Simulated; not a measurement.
# Soft modes of Sb

Sb (space group Fm3̄m, No. 225), a = 4.689 Å. The plot shows phonons computed with LDA by density-functional perturbation theory on 4 × 4 × 4 wavevectors, at the computed lattice constants.

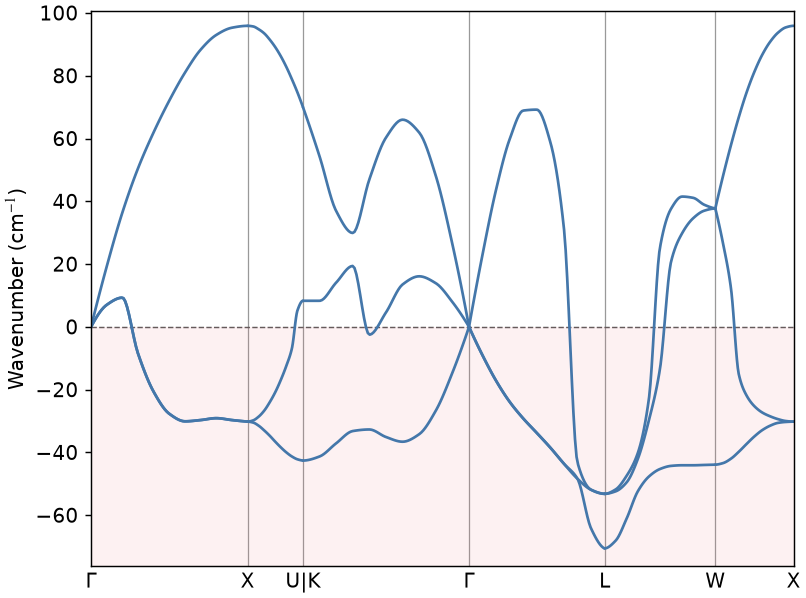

Imaginary frequencies are drawn below zero, as usual. Three branches dip below zero; the softest mode has 70.6i cm⁻¹, at L. In the harmonic approximation the energy therefore falls when the atoms are displaced along that mode, so this structure of Sb isn't a minimum of the energy with LDA. Interpolated over the whole Brillouin zone, roughly 62 % of the modes are imaginary. Vibrations at finite temperature, which this calculation leaves out, can still hold such a structure together.

This is not the usual form of Sb, which has the space group R3̄m.

Cost of the run (DFPT phonons, LDA, Sb, 1 atom, k-mesh 8×8×8, cutoff 979.6 eV, q-mesh 4×4×4): 56 s of wall time on 4 threads of Intel Xeon Platinum 8488C (Sapphire Rapids), shared host.
